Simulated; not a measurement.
# Molecular dynamics, with input and output: C$_{7}$H$_{19}$NSi (part 1 of 2)

System: C$_{7}$H$_{19}$NSi (SiMe3(NHtBu)).
Method: RKS BLYP-d4/6-31G*.

The geometry comes from this level: r2SCAN-D4/def2-SVP. Figures and captions count atoms from 1; the log counts them from 0 in places.

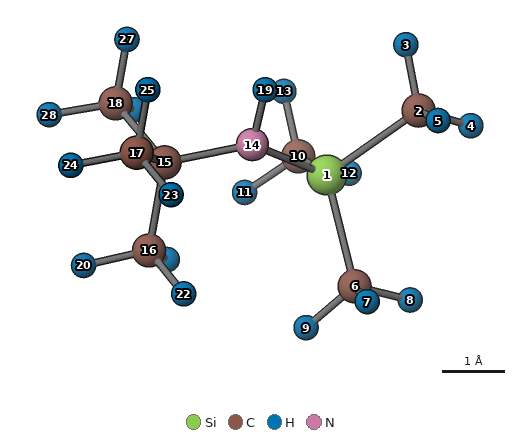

**Figure 1.** The input geometry (ball-and-stick view, seen at a tilt; atoms are numbered from 1 in the order of the input). Bond lengths as drawn: C–C 1.53 to 1.54 Å, C–H 1.10 Å, C–N 1.47 Å, C–Si 1.88 to 1.89 Å, H–N 1.02 Å and N–Si 1.75 Å.

Summary:

```csv
quantity,value
outcome,finished
mean temperature over the second half,542 K
trajectory,"25 steps, 25 fs"
ensemble,nvt_nose_hoover
temperature in the input,1000 K
time step,1 fs
potential energy (last step),−16931.3751 eV
mean-field energy (last step),−16929.8129 eV
dispersion energy (last step),−1.5622 eV
SCF solution under orbital rotations (last step),stable
largest force (length of the vector) (last step),4.347 eV/Å
dipole moment (last step),0.95 D
hardware,"2 CPU threads, shared host"
wall time,50 s (CPU time 60 s)
peak memory,0.9 GiB
```

Notes:

So short a trajectory is not equilibrated. The temperature stays far from the 1000 K of the thermostat over the second half: the run isn't equilibrated.

The input:
```yaml
crystal:
  periodic: [false, false, false]
  atoms:
    - {symbol: Si, position_ang: [0.506236, 0.791531, 1.047076]}
    - {symbol: C, position_ang: [0.127734, 0.787948, 2.889695]}
    - {symbol: H, position_ang: [-0.951708, 0.903449, 3.085907]}
    - {symbol: H, position_ang: [0.644123, 1.618889, 3.397966]}
    - {symbol: H, position_ang: [0.459460, -0.150459, 3.364283]}
    - {symbol: C, position_ang: [2.367743, 0.655036, 0.797760]}
    - {symbol: H, position_ang: [2.737545, -0.325123, 1.141224]}
    - {symbol: H, position_ang: [2.886458, 1.435832, 1.380695]}
    - {symbol: H, position_ang: [2.670361, 0.778393, -0.254473]}
    - {symbol: C, position_ang: [-0.056479, 2.437243, 0.309921]}
    - {symbol: H, position_ang: [0.137101, 2.499454, -0.773998]}
    - {symbol: H, position_ang: [0.476478, 3.280144, 0.783310]}
    - {symbol: H, position_ang: [-1.137031, 2.594790, 0.463835]}
    - {symbol: N, position_ang: [-0.350211, -0.605560, 0.430797]}
    - {symbol: C, position_ang: [-0.623875, -1.033469, -0.945156]}
    - {symbol: C, position_ang: [0.583227, -0.715695, -1.832079]}
    - {symbol: C, position_ang: [-0.860085, -2.549687, -0.939140]}
    - {symbol: C, position_ang: [-1.870412, -0.325123, -1.506004]}
    - {symbol: H, position_ang: [-1.072511, -0.941811, 1.065860]}
    - {symbol: H, position_ang: [0.406321, -1.061854, -2.862396]}
    - {symbol: H, position_ang: [0.773646, 0.369594, -1.876870]}
    - {symbol: H, position_ang: [1.489300, -1.210021, -1.448045]}
    - {symbol: H, position_ang: [0.024678, -3.071637, -0.542609]}
    - {symbol: H, position_ang: [-1.073137, -2.929407, -1.951781]}
    - {symbol: H, position_ang: [-1.721282, -2.804763, -0.297815]}
    - {symbol: H, position_ang: [-1.717890, 0.765670, -1.531471]}
    - {symbol: H, position_ang: [-2.746951, -0.528653, -0.868125]}
    - {symbol: H, position_ang: [-2.108829, -0.664710, -2.528369]}
basis:
  gaussian: {orbitals: "6-31G*"}
hamiltonian: {xc: {name: BLYP}, dispersion: d4}
md: {timestep: 1 fs, n_steps: 25, ensemble: nvt_nose_hoover, temperature: 1000, initial_velocities: maxwell_boltzmann, seed: 862}
scf: {omitted_lower_state_checks: [starts]}
```

Launch command:
```bash
dft run in.yaml --threads 2 --pin off --events-out ev --progress --plain --max-ram 22528MiB --backend cuda --devices 0, --max-vram 18GiB
```

What the program printed:
```
Functional definition: BLYP
  name "BLYP"
  cite "Becke, Phys. Rev. A 38, 3098 (1988) doi:10.1103/PhysRevA.38.3098"
  cite "Lee, Yang & Parr, Phys. Rev. B 37, 785 (1988) doi:10.1103/PhysRevB.37.785"
  parameter beta = 0.0042
  parameter a = 0.04918
  parameter b = 0.132
  parameter c = 0.2533
  parameter d = 0.349
  exchange = b88_x(beta = beta)
  correlation = lyp_c(a = a, b = b, c = c, d = d)
these checks for a lower state are left out or cut short: starts
2399 factors; their error is unknown
mean field evaluation 1: about -16899.5708 eV, gradient 1.2e2 eV
mean field evaluation 2: about -16851.4457 eV, gradient 1.7e2 eV
mean field evaluation 4: about -16931.7337 eV, gradient 1.2e1 eV
mean field evaluation 8: about -16932.0630 eV, gradient 2.5e-1 eV
mean field evaluation 16: about -16931.8920 eV, gradient 8.6e-4 eV
mean field -16931.89201043 eV, -622.2355545347 hartree, gradient 5.9e-5 eV, S^2 0.000000; 0 other end points of the search recorded, 0 dependent functions left out
the calculation of the forces begins
reference -16931.89241169 eV, -622.2355692806 hartree; 41, 41 occupied and 136, 136 virtual orbitals, 2399 factors
md step     0: t =     0.00 fs  T =  1000.0 K  F+E_penalty+E_count = -16933.51091762 eV  E_kin = 3.360760 eV  conserved = -16930.15015765 eV  (29 SCF iters)
these checks for a lower state are left out or cut short: starts, cluster_reference, orbital_swaps, neighbouring_geometries, increment
2399 factors; their error is unknown
mean field -16931.52615444 eV, -622.2221095750 hartree, gradient 2.6e-5 eV, S^2 0.000000; 0 other end points of the search recorded, 0 dependent functions left out
the calculation of the forces begins
reference -16931.52655703 eV, -622.2221243700 hartree; 41, 41 occupied and 136, 136 virtual orbitals, 2399 factors
md step     1: t =     1.00 fs  T =   899.5 K  F+E_penalty+E_count = -16933.14974526 eV  E_kin = 3.023038 eV  conserved = -16930.12671483 eV  (29 SCF iters, 5 dispersion substeps)
[... from here on the SCF iterations and repeated set-up lines of each step are left out, up to the last step ...]
md step     2: t =     2.00 fs  T =   695.9 K  F+E_penalty+E_count = -16932.42344824 eV  E_kin = 2.338734 eV  conserved = -16930.08478593 eV  (29 SCF iters, 5 dispersion substeps)
md step     3: t =     3.00 fs  T =   553.9 K  F+E_penalty+E_count = -16931.93758856 eV  E_kin = 1.861650 eV  conserved = -16930.07618353 eV  (29 SCF iters, 5 dispersion substeps)
md step     4: t =     4.00 fs  T =   518.3 K  F+E_penalty+E_count = -16931.83892165 eV  E_kin = 1.742031 eV  conserved = -16930.09744165 eV  (29 SCF iters, 5 dispersion substeps)
md step     5: t =     5.00 fs  T =   511.4 K  F+E_penalty+E_count = -16931.82979466 eV  E_kin = 1.718598 eV  conserved = -16930.11220950 eV  (29 SCF iters, 5 dispersion substeps)
md step     6: t =     6.00 fs  T =   462.1 K  F+E_penalty+E_count = -16931.66555548 eV  E_kin = 1.552875 eV  conserved = -16930.11428944 eV  (30 SCF iters, 5 dispersion substeps)
md step     7: t =     7.00 fs  T =   363.1 K  F+E_penalty+E_count = -16931.31862964 eV  E_kin = 1.220249 eV  conserved = -16930.10064286 eV  (30 SCF iters, 5 dispersion substeps)
md step     8: t =     8.00 fs  T =   286.3 K  F+E_penalty+E_count = -16931.03096930 eV  E_kin = 0.962127 eV  conserved = -16930.07175722 eV  (31 SCF iters, 5 dispersion substeps)
md step     9: t =     9.00 fs  T =   345.2 K  F+E_penalty+E_count = -16931.22642859 eV  E_kin = 1.160238 eV  conserved = -16930.06989603 eV  (30 SCF iters, 5 dispersion substeps)
md step    10: t =    10.00 fs  T =   535.3 K  F+E_penalty+E_count = -16931.90793906 eV  E_kin = 1.799123 eV  conserved = -16930.11381837 eV  (30 SCF iters, 5 dispersion substeps)
md step    11: t =    11.00 fs  T =   687.4 K  F+E_penalty+E_count = -16932.44691269 eV  E_kin = 2.310292 eV  conserved = -16930.14361068 eV  (30 SCF iters, 5 dispersion substeps)
md step    12: t =    12.00 fs  T =   677.2 K  F+E_penalty+E_count = -16932.39269214 eV  E_kin = 2.276003 eV  conserved = -16930.12604708 eV  (29 SCF iters, 5 dispersion substeps)
md step    13: t =    13.00 fs  T =   567.3 K  F+E_penalty+E_count = -16931.98326977 eV  E_kin = 1.906582 eV  conserved = -16930.08834432 eV  (30 SCF iters, 5 dispersion substeps)
md step    14: t =    14.00 fs  T =   502.8 K  F+E_penalty+E_count = -16931.75530942 eV  E_kin = 1.689645 eV  conserved = -16930.07945405 eV  (30 SCF iters, 5 dispersion substeps)
md step    15: t =    15.00 fs  T =   527.7 K  F+E_penalty+E_count = -16931.85544323 eV  E_kin = 1.773560 eV  conserved = -16930.09790098 eV  (30 SCF iters, 5 dispersion substeps)
md step    16: t =    16.00 fs  T =   575.0 K  F+E_penalty+E_count = -16932.02553421 eV  E_kin = 1.932336 eV  conserved = -16930.11177913 eV  (31 SCF iters, 5 dispersion substeps)
md step    17: t =    17.00 fs  T =   578.0 K  F+E_penalty+E_count = -16932.03619474 eV  E_kin = 1.942369 eV  conserved = -16930.11525569 eV  (30 SCF iters, 5 dispersion substeps)
md step    18: t =    18.00 fs  T =   521.0 K  F+E_penalty+E_count = -16931.83325150 eV  E_kin = 1.751116 eV  conserved = -16930.10644094 eV  (30 SCF iters, 5 dispersion substeps)
md step    19: t =    19.00 fs  T =   453.7 K  F+E_penalty+E_count = -16931.58028908 eV  E_kin = 1.524901 eV  conserved = -16930.08240461 eV  (13 SCF iters, 5 dispersion substeps)
md step    20: t =    20.00 fs  T =   474.4 K  F+E_penalty+E_count = -16931.63895323 eV  E_kin = 1.594370 eV  conserved = -16930.07435618 eV  (31 SCF iters, 5 dispersion substeps)
md step    21: t =    21.00 fs  T =   602.0 K  F+E_penalty+E_count = -16932.10069446 eV  E_kin = 2.023226 eV  conserved = -16930.11063241 eV  (30 SCF iters, 5 dispersion substeps)
md step    22: t =    22.00 fs  T =   699.0 K  F+E_penalty+E_count = -16932.45294232 eV  E_kin = 2.349212 eV  conserved = -16930.14117205 eV  (30 SCF iters, 5 dispersion substeps)
md step    23: t =    23.00 fs  T =   645.0 K  F+E_penalty+E_count = -16932.25107555 eV  E_kin = 2.167727 eV  conserved = -16930.12535845 eV  (30 SCF iters, 5 dispersion substeps)
md step    24: t =    24.00 fs  T =   496.8 K  F+E_penalty+E_count = -16931.71086994 eV  E_kin = 1.669550 eV  conserved = -16930.08735299 eV  (30 SCF iters, 5 dispersion substeps)
these checks for a lower state are left out or cut short: starts, cluster_reference, orbital_swaps, neighbouring_geometries, increment
2399 factors; their error is unknown
mean field evaluation 192: about -16930.0011 eV, gradient 2.3e-2 eV
mean field -16929.81249680 eV, -622.1591338182 hartree, gradient 1.1e-5 eV, S^2 0.000000; 0 other end points of the search recorded, 0 dependent functions left out
the calculation of the forces begins
reference -16929.81290811 eV, -622.1591489337 hartree; 41, 41 occupied and 136, 136 virtual orbitals, 2399 factors
these checks for a lower state are left out or cut short: starts
2399 factors; their error is unknown
mean field -16929.81249680 eV, -622.1591338182 hartree, gradient 3.7e-5 eV, S^2 0.000000; 0 other end points of the search recorded, 0 dependent functions left out
the calculation of the forces begins
reference -16929.81290811 eV, -622.1591489337 hartree; 41, 41 occupied and 136, 136 virtual orbitals, 2399 factors
md step    25: t =    25.00 fs  T =   401.0 K  F+E_penalty+E_count = -16931.37468179 eV  E_kin = 1.347757 eV  conserved = -16930.07627606 eV  (13 SCF iters, 5 dispersion substeps)
```

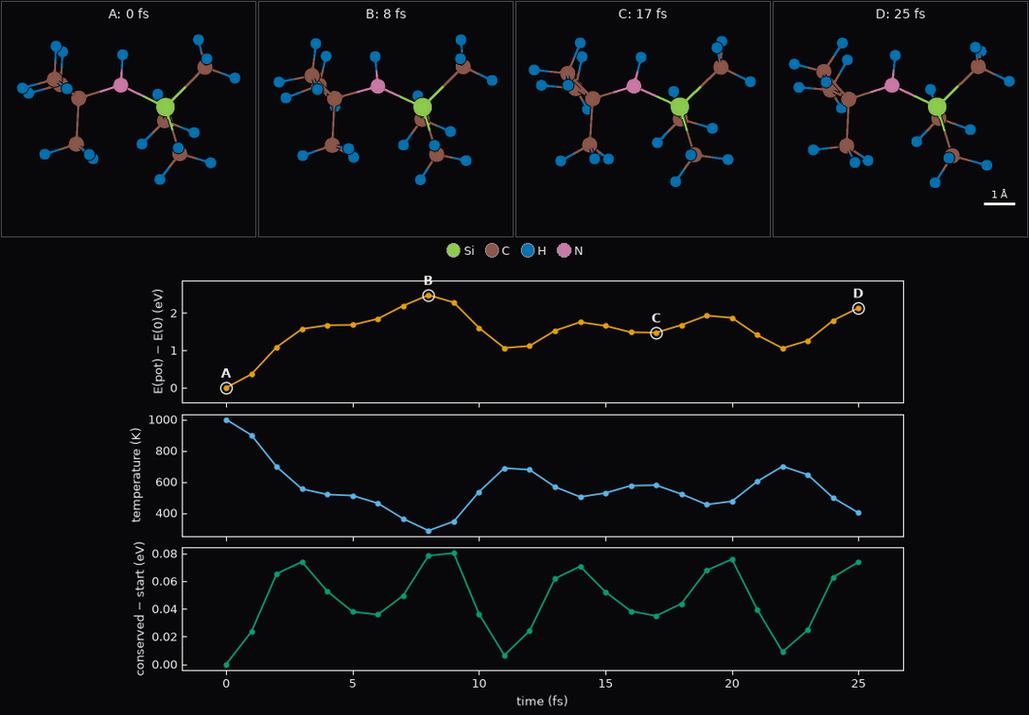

**Figure 2.** Frames of the molecular dynamics (ball-and-stick, seen at a tilt) above the curves, on which the letters mark them. The trajectory kept here has 26 frames over 25 fs. The temperature starts at 1000 K, ranges from 286 to 1000 K and averages 542 K over the second half. The potential energy ends 2.136 eV above its first value. The conserved quantity stays within 0.08 eV. After an unweighted best fit of the last frame on the first, the root-mean-square displacement is 0.33 Å, and H24 has moved furthest (0.70 Å).

Hardware used: one NVIDIA H100 GPU, with 2 threads of AMD EPYC 7R13. The machine and GPU were shared, and the program was a development build.
